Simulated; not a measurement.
# The hydrogen on a lattice site H_Cl in AgCl (Fm-3m) at charge −1, part 2 of 2

One charge state (−1) of a hydrogen on a lattice site in AgCl (Fm-3m), run in a cell of 54 host atoms with 1 Cl taken out and 1 H put in.

Plane-wave PAW DFT, r2SCAN; relaxation and single points of a defect supercell at fixed charge in a uniform background.

So far: The structure; Relaxing the atoms, r2SCAN.

**2. Relaxing the atoms, r2SCAN (continued)**

Level of this step: plane-wave PAW DFT, r2SCAN; relaxation of all atoms of a defect supercell at fixed charge in a uniform background; PAW set soft_1.

Relaxation path (22 of 27):

| step | energy less that of the first step (eV) | largest force component (eV/Å) |
| --- | --- | --- |
| 1 | 0.0000 | 0.5313 |
| 2 | -0.6021 | 0.5536 |
| 3 | -1.0935 | 0.6255 |
| 5 | -1.8015 | 0.2090 |
| 6 | -1.8432 | 0.0376 |
| 7 | -1.8474 | 0.0105 |
| 8 | -1.8477 | 0.0303 |
| 10 | -1.8497 | 0.0161 |
| 11 | -1.8534 | 0.0814 |
| 12 | -1.8552 | 0.0342 |
| 13 | -1.8590 | 0.0644 |
| 15 | -1.8681 | 0.0368 |
| 16 | -1.8788 | 0.0381 |
| 17 | -1.8860 | 0.0437 |
| 18 | -1.8885 | 0.0765 |
| 20 | -1.9051 | 0.0361 |
| 21 | -1.9151 | 0.1024 |
| 22 | -1.9198 | 0.0697 |
| 23 | -1.9163 | 0.0780 |
| 25 | -1.9334 | 0.0332 |
| 26 | -1.9361 | 0.0221 |
| 27 | -1.9375 | 0.0078 |

Relaxation step 23 was tried and not accepted.

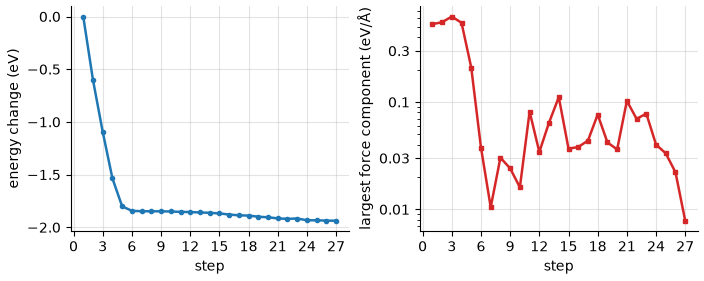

Energy and largest force along the relaxation.

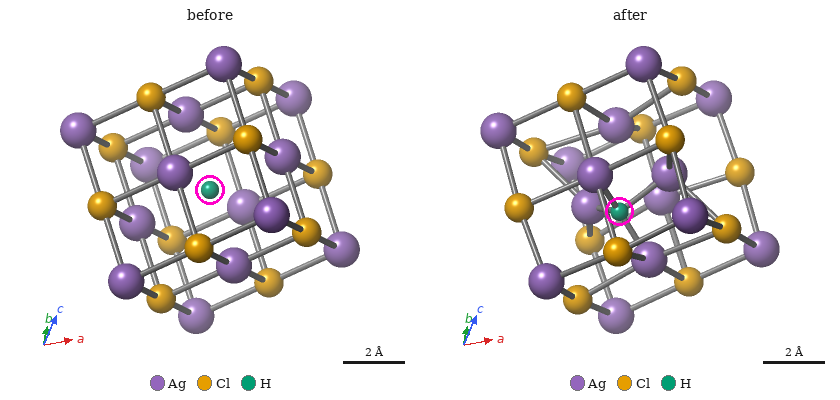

Before and after: the atoms that start within 5 Å of the centre. H28, which moves most, is ringed if it is among them.

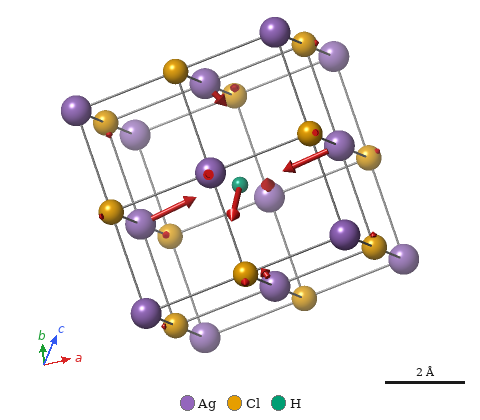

Displacements in the relaxation from the typed sites near the centre, scaled, the mean shift taken out; the longest in the cell stands for 1.27 Å.

The atoms that moved most (Å, from the sites as typed, ahead of the random displacement, the mean shift of all atoms taken out):

| atom | dx | dy | dz | length |
| --- | --- | --- | --- | --- |
| H28 | -0.873 | -0.251 | -0.883 | 1.267 |
| Ag47 | -0.079 | -1.241 | -0.099 | 1.248 |
| Ag33 | 0.114 | 1.229 | 0.097 | 1.238 |
| Ag51 | 0.207 | 0.160 | -0.428 | 0.502 |
| Ag35 | -0.411 | 0.161 | 0.215 | 0.491 |
| Ag45 | 0.296 | -0.104 | 0.061 | 0.320 |
| Cl38 | 0.309 | 0.033 | 0.068 | 0.318 |
| Cl6 | 0.064 | 0.033 | 0.293 | 0.302 |

The largest force component ends at 0.0078 eV/Å, within the tolerance of 0.02 eV/Å. The energy fell by 1.94 eV, counted from the randomly displaced start.

Neighbours of H28 at the end:

| atom | distance (Å) |
| --- | --- |
| Ag29 | 1.866 |
| Ag45 | 1.867 |
| Ag33 | 1.898 |
| Ag47 | 2.103 |
| Cl22 | 2.884 |
| Cl10 | 3.340 |
| Cl26 | 3.344 |
| Ag51 | 3.428 |
| Ag35 | 3.441 |

**3. Single point on the relaxed structure**

The relaxed structure is kept and the sampling changed to a 2×2×2 shifted mesh. This run also reports how far each state near the gap is spread, and the spin density at the nuclei.

The sampling is now a 2×2×2 shifted mesh.

File qm1_M1.point/input.yaml:

```yaml
crystal:
  checkpoint: "../qm1_M1.relax.run"
  host: checkpoint
total_charge: -1
basis:
  ecutwfc: 500
  xc_grid: 2
hamiltonian:
  xc: r2scan
  pseudopotentials: { kind: paw, paw: { folder: soft_1 } }
kpoints:
  mp_grid: { grid: [2, 2, 2], shift: [0.5, 0.5, 0.5] }
magnetization:
  spin_polarized: true
  initial_magnetization: 1
  spin_locking: { lock_magnetization: hard }
scf:
  occupations: { method: fermi_dirac, width: 0.01 }
  max_iter: 60
output:
  forces: true
  eigenvalues: true
  charged_corrections:
    epsilon: 5.33
    static_epsilon: 16.41
    defect_position: [0.5, 0.5, 0.5]
  eigenstates: { localisation: true }
  populations: true
  efg: {}
  band_densities: [{ bands: [v1, v1] }, { bands: [c1, c1] }]
  write_density: true
  write_potential: true
  volumetric_format: npy
checkpoint:
  read: "../qm1_M1.relax.run"
  write: "../qm1_M1.point.run"
  compress: false
  write_wavefunctions: false
  write_every: 100000
```

The run is started by

```sh
$ dft run input.yaml --threads 4 --pin off --max-ram 15073MiB --backend cpu --events-out ev --progress --plain --runs-dir out
```

Numbers of over 12 decimals in the logs are rounded to 6 here.

What it wrote:

```text
[...]
crystal.checkpoint: the structure is that of <dir>, a `relax` run, at its step 27: its result, under r2scan at a charge of -1 e; 54 atoms read, 0 with a starting moment; crystal.structure_sha256 for this input is
Ag: output.efg is read without spin–orbit coupling, which moves field gradients at and beside such atoms by some per cent and up to a factor of two; PAW files take it under magnetization.noncollinear and magnetization.spin_orbit
[...]
Crystal: 54 atoms, lattice volume = 1151.026 Å³
Basis set: ecut = 500 eV, 29123 PW (Γ), exchange–correlation on 180×180×180 points (8 copies of the dense FFT grid, shifted against one another)
Bands: 419, of which v1, the nominal top of the filled ones, is band 349 counted from 1 (348 counted from 0)
Symmetry: 1 space group operations
[...]
k-points: 4 of 8 (time reversal used)
[...]
Stability of the state it starts from, as read at its close in the collinear treatment: not read, because the mixer in use, unlike msr1, does not test its closes by its own steps (another_mixer); its run was given moments
Starting moments: Σ|m| = 1 μB on 54 of 54 sites; this step starts from the density that it was given
[...]
SCF iter  11: F=-233518.669911 eV  HF=-233518.669911 eV  |F-HF|=9.90e-9  |Δ(HF+E_count)|=   9.49e-9  Δρ=8.09e-7 (↑8.09e-7 ↓7.96e-7)  dr2=2.44e-8  dr2_τ=2.62e-10  dr2_m=3.65e-10  M=1.000 μB ∫|m|=1.091 μB  ethr=8.25e-12  ⟨swp⟩=7.6  Hψ=18803  notcnv=0
SCF 1 converged in 11 iterations: F = -233518.669911 eV  dr2 = 2.44e-8
[...]
this state was not tested for a lower state beside it, because the mixer in use, unlike msr1, does not test its closes by its own steps (another_mixer; see scf.mixing.algorithm and scf.lower_state_search)
SCF converged after 11 iterations
Magnetization: 1.0000 μB (349.0000 up, 348.0000 down)
Absolute magnetization: 1.1252 μB (∫|ρ↑−ρ↓|, with the PAW one-centre terms)
[...]
Per-site moments (μB) at R_I (Å): [(0.000497014, 1.029007), (0.0010289, 1.139582), (0.00293191, 1.127449), [... 51 left out ...]
Free energy (F): -233518.669911 eV
[...]
Internal energy: -233518.669911 eV  (E = F + TS)
E sigma→0 (E₀):  -233518.669911 eV
Fermi energy:    9.321336 (↑ 9.568245, ↓ 8.433925) eV
[...]
--- Forces (eV/Å), atoms counted from 1 ---
  atom   1  Ag     0.00338427     0.00239616     0.00229728
  atom   2  Cl     0.01095194     0.01350401     0.00748239
  [... 13 atoms left out ...]
  atom  16  Cl     0.03838867    -0.05427266    -0.00463310
  [... 11 atoms left out ...]
  atom  28  H     -0.03919873     0.03022804    -0.04613170
  atom  29  Ag    -0.02076168    -0.00062853     0.00902461
  [... 2 atoms left out ...]
  atom  32  Cl    -0.00634717    -0.05212413     0.03424052
  atom  33  Ag     0.01970488     0.05914801     0.02145474
  [... 1 atom left out ...]
  atom  35  Ag    -0.07276474    -0.00382873     0.03869016
  [... 4 atoms left out ...]
  atom  40  Cl    -0.00730184     0.01800863     0.00430338
  [... 4 atoms left out ...]
  atom  45  Ag     0.00746085    -0.00130453    -0.02129301
  [... 1 atom left out ...]
  atom  47  Ag     0.02457490    -0.05553865     0.02592760
  [... 3 atoms left out ...]
  atom  51  Ag     0.03821681    -0.00460259    -0.07299519
  [... 3 atoms left out ...]
  max |Σ_I F_I| component: 2.21e-3 eV/Å
--- PAW observables at the nuclei: V_zz in 10²¹ V/m², potentials from the cell's mean, atoms counted from 1 ---
  [... 30 lines on atoms farther from the defect left out ...]
  atom  16  Cl V_zz =    -4.261157   η = 0.9666   by run symmetry: allowed
            electrostatic potential = -1777.163263 V   contact ρ = 24242.881424 e/Å³   contact ρ_s (e/Å³): all electrons +0.508932, valence +0.500394
  [... 22 lines on atoms farther from the defect left out ...]
  atom  28  H  V_zz =    +0.386691   η = 0.8828   by run symmetry: allowed
[...]
atom  29  Ag V_zz =    -5.251092   η = 0.2204   by run symmetry: allowed
[...]
atom  32  Cl V_zz =    -4.179190   η = 0.9223   by run symmetry: allowed
[...]
atom  33  Ag V_zz =    -6.340034   η = 0.5191   by run symmetry: allowed
[...]
atom  35  Ag V_zz =    -1.641612   η = 0.2718   by run symmetry: allowed
[...]
atom  40  Cl V_zz =    -3.802687   η = 0.9001   by run symmetry: allowed
[...]
atom  45  Ag V_zz =    -5.245342   η = 0.2087   by run symmetry: allowed
[...]
atom  47  Ag V_zz =    +4.500144   η = 0.9602   by run symmetry: allowed
[...]
atom  51  Ag V_zz =    -1.555474   η = 0.2265   by run symmetry: allowed
[...]
--- Charged-cell corrections in eV (Makov–Payne, q = -1.000 e, ε = 5.330 of the electrons, 16.410 with the ions) ---
[...]
E_corr1          = +0.372282  (monopole, q²α_M/2εL)
  F Makov-Payne    = n/a  (the rows are of the electrons' constant alone; dft place-levels tells what screens the charge)
[...]
--- Band table (eV; the first three rows and the last of 8) ---
[...]
[... further k-points left out ...]
--- Löwdin populations: 54 sites ---
  site symbol       q [e]    m [muB]
     0     Ag     18.4327     0.0011
     1     Cl      7.5362     0.0010
  [... 13 atoms left out ...]
    15     Cl      7.5420     0.0168
  [... 11 atoms left out ...]
    27      H      1.3325     0.1402
    28     Ag     18.4059     0.0342
  [... 2 atoms left out ...]
    31     Cl      7.5430     0.0165
    32     Ag     18.4653     0.0531
  [... 1 atom left out ...]
    34     Ag     18.5575     0.1431
  [... 4 atoms left out ...]
    39     Cl      7.5509     0.0024
  [... 4 atoms left out ...]
    44     Ag     18.4051     0.0322
  [... 1 atom left out ...]
    46     Ag     18.5213     0.0964
  [... 3 atoms left out ...]
    50     Ag     18.5596     0.1444
  [... 3 atoms left out ...]
  spilling = 0.003083 (of n_electrons = 697.000000)
--- Band densities, each state counted as filled ---
  window                                       electrons  max residual (eV)  cut levels
  bands: [v1, v1]                    1.000000 + 1.000000             2.6e-4           0
  bands: [c1, c1]                    1.000000 + 1.000000             2.8e-4           0
```

Run time: 4.6 min. Hardware: 4 threads of Intel Xeon 6975P-C (Granite Rapids), shared host; peak memory 11 GiB.

Reading the cycles: dr2 is the Hartree energy of the density residual (eV), the measure of convergence; HF is the Harris–Foulkes estimate of the energy, which meets the free energy F at convergence.

Under r2SCAN at a 2×2×2 shifted mesh the largest force component on this structure is 0.07 eV/Å.

States next to the filling edge at the first k-point, on the run's own zero (eigenstates.tsv). The participation number counts the atoms that a state is spread over, of 54; bands count from 0.

| spin | band | energy (eV) | occupation | participation | largest share on | share |
| --- | --- | --- | --- | --- | --- | --- |
| down | 342 | 7.306 | 1.00 | 34.5 | Ag29 | 0.07 |
| down | 343 | 7.375 | 1.00 | 35.6 | Ag27 | 0.05 |
| down | 344 | 7.388 | 1.00 | 40.0 | Ag53 | 0.06 |
| down | 345 | 7.399 | 1.00 | 35.0 | Ag9 | 0.05 |
| down | 346 | 7.450 | 1.00 | 36.7 | Ag27 | 0.05 |
| down | 347 | 7.460 | 1.00 | 41.6 | Ag25 | 0.04 |
| down | 348 | 9.387 | 0.00 | 24.6 | Ag47 | 0.09 |
| down | 349 | 9.985 | 0.00 | 40.4 | Ag51 | 0.06 |
| down | 350 | 10.774 | 0.00 | 15.9 | Ag45 | 0.13 |
| down | 351 | 11.064 | 0.00 | 15.8 | Ag33 | 0.17 |
| down | 352 | 11.257 | 0.00 | 39.9 | Ag47 | 0.05 |
| up | 343 | 7.368 | 1.00 | 35.8 | Ag27 | 0.05 |
| up | 344 | 7.376 | 1.00 | 37.4 | Ag53 | 0.06 |
| up | 345 | 7.395 | 1.00 | 34.8 | Ag21 | 0.05 |
| up | 346 | 7.443 | 1.00 | 35.5 | Ag27 | 0.05 |
| up | 347 | 7.454 | 1.00 | 41.0 | Ag25 | 0.04 |
| up | 348 | 9.128 | 1.00 | 16.6 | Ag47 | 0.11 |
| up | 349 | 9.881 | 0.00 | 50.1 | Ag51 | 0.03 |
| up | 350 | 10.709 | 0.00 | 15.9 | Ag45 | 0.12 |
| up | 351 | 10.997 | 0.00 | 13.5 | Ag33 | 0.18 |
| up | 352 | 11.230 | 0.00 | 41.4 | Ag13 | 0.05 |
| up | 353 | 11.320 | 0.00 | 35.3 | Ag11 | 0.05 |

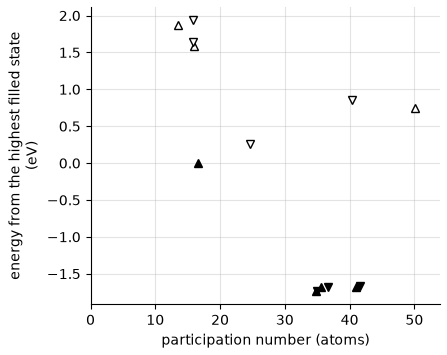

States next to the filling edge at the first k-point: energy against spread. Filled marks are occupied, open marks empty; triangles up and down are the spins.

Under r2SCAN at the first k-point of a 2×2×2 shifted mesh, the highest filled state is spin up, spread over 17 of 54 atoms, and the lowest empty one, 0.26 eV above it, is spin down, spread over 25 of 54 atoms.

Valence electrons by atom (Löwdin), nearest atoms first, with the excess over far atoms of the same element, which can also hold differences between inequivalent host sites (the log counts sites from 0):

| atom | distance from the centre (Å) | electrons | excess |
| --- | --- | --- | --- |
| H28 | 1.26 | 1.332 | - |
| Ag47 | 1.54 | 18.521 | 0.116 |
| Ag33 | 1.55 | 18.465 | 0.060 |
| Ag51 | 2.36 | 18.560 | 0.154 |
| Ag35 | 2.38 | 18.558 | 0.152 |
| Ag45 | 2.47 | 18.405 | -0.001 |
| Ag29 | 2.51 | 18.406 | 0.000 |
| Cl32 | 3.82 | 7.543 | 0.005 |

The largest moments in the atoms' spheres: H28 0.08, Ag51 0.06, Ag35 0.06, Ag33 0.04, Cl34 0.04, Ag47 0.03 μB.

Isotropic hyperfine couplings from the contact spin densities (Fermi contact term with core polarisation, no dipolar part), the largest:

| atom | isotope | distance from the centre (Å) | contact spin density (e/Å³) | A (MHz) |
| --- | --- | --- | --- | --- |
| Ag51 | 107Ag | 2.36 | 13.0 | -350.9 |
| Ag35 | 107Ag | 2.38 | 12.9 | -348.2 |
| H28 | 1H | 1.26 | 0.328 | 217.5 |
| Ag47 | 107Ag | 1.54 | 6.28 | -169.2 |
| Cl34 | 35Cl | 4.15 | 0.920 | 59.8 |
| Ag29 | 107Ag | 2.51 | 2.04 | -54.9 |
| Ag45 | 107Ag | 2.47 | 1.76 | -47.5 |
| Cl30 | 35Cl | 3.99 | 0.709 | 46.1 |
| Cl46 | 35Cl | 3.98 | 0.699 | 45.4 |
| Cl16 | 35Cl | 3.83 | 0.509 | 33.1 |

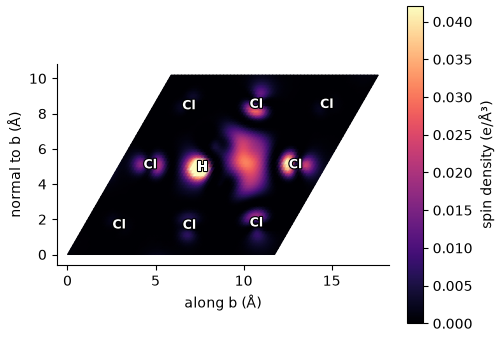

Spin density in the bc plane at fractional x = 0.500, through the centre, with atoms of Cl and H within 0.45 Å of it.

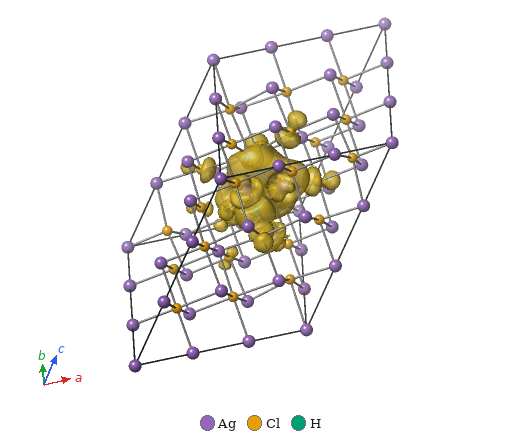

Surface of spin density = 0.0042 e/Å³, which holds about 70 % of the integral of its size. Bonds to atoms that aren't drawn are left out.

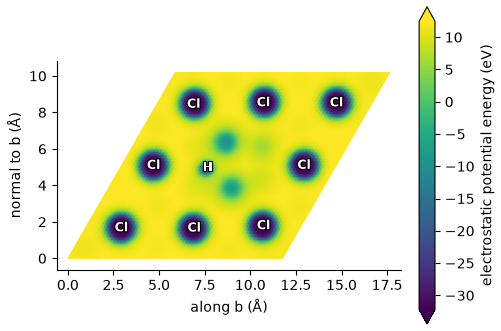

Electrostatic potential energy in the bc plane at fractional x = 0.500, through the centre, with atoms of Cl and H within 0.45 Å of it. With pseudopotentials it is smooth inside the atoms' cores, unlike the true potential.

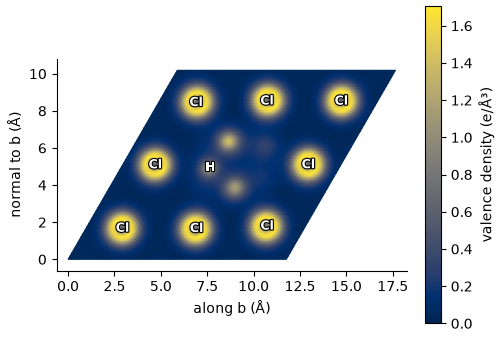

Valence density in the bc plane at fractional x = 0.500, through the centre, with atoms of Cl and H within 0.45 Å of it. It is the smooth field of the valence electrons, not physical close to the nuclei.

From the caveats of place-levels on the r2SCAN run of this state at a 2×2×2 shifted mesh, each cut to its opening words:

- charge −1 (1 μB): a band-filling correction moves a carrier to the host's band edge, which changes its energy by -0.243 eV
- charge −1 (1 μB): its alignment with the host at atomic sites is doubtful: the cell is too small to show whether the defect's potential has decayed: take a larger one
- charge −1 (1 μB): flagged: stability check not made

**4. What came out**

```json
{
  "charge": "−1",
  "total moment": "1.00 μB, locked in the input",
  "energy gained in the first finished relaxation of this state as set up": "1.94 eV, from the randomly displaced start",
  "largest displacement from the ideal sites": "1.27 Å",
  "neighbours of H28": "Ag 1.87, Ag 1.87, Ag 1.90, Ag 2.10, Cl 2.88, Cl 3.34, Cl 3.34 Å",
  "move of H28 off its site": "1.27 Å",
  "highest filled state at the first k-point": "spin up, spread over 17 of 54 atoms",
  "lowest empty state at the first k-point": "0.26 eV above it, spin down, spread over 25 of 54 atoms"
}
```

At charge −1 the cell relaxes by 1.94 eV from its start (a figure that depends in part on that start) in its first finished relaxation; after the last one (r2SCAN) atoms stand up to 1.27 Å from the ideal sites; at the first k-point the highest filled state is spread over 17 of 54 atoms and the lowest empty one lies 0.26 eV above it. place-levels (r2SCAN) holds charge −1 at 1 μB, and puts (0/−1) at 1.85 eV (with band filling) above the valence top, with a gap of 1.47 eV. The energy fell by 1.937 eV from the randomly displaced start; against the sites as typed, H28 ends farthest off, by 1.27 Å, once the mean shift is taken out. H28 ends 1.26 Å from where it was put, so the defect's name tells the start alone. Against a neutral run at the same places, place-levels reads the difference in charge as narrow (1.55 Å where it is widest against the cell, wide from 1.66 Å); the carrier so read can be that of either run. Under r2SCAN at a 2×2×2 shifted mesh, the place-levels run that reads this state adds a band-filling term of -0.24 eV, which it does where it finds carriers beyond a band edge of the host. What this leaves open: r2SCAN makes the gap too small and tends to spread out bound carriers; spin–orbit coupling, which can matter with heavy atoms, is left out.

[Logs are printed without paths, hosts, clocks, repeated set-up lines and the standing remarks that a program may print on its own settings, such as how far it seeks lower states.]

[Hosts, paths, dates, database ids (printed as entryN), source tags and the programs' standing remarks are cut or masked in the printed files.]

[A defect's name tells the site on which it was built; relaxed atoms can leave that site.]

[For some hosts the program warned that the k-mesh of the response run may be too coarse for force constants and the static dielectric constant; such warnings are not shown here.]
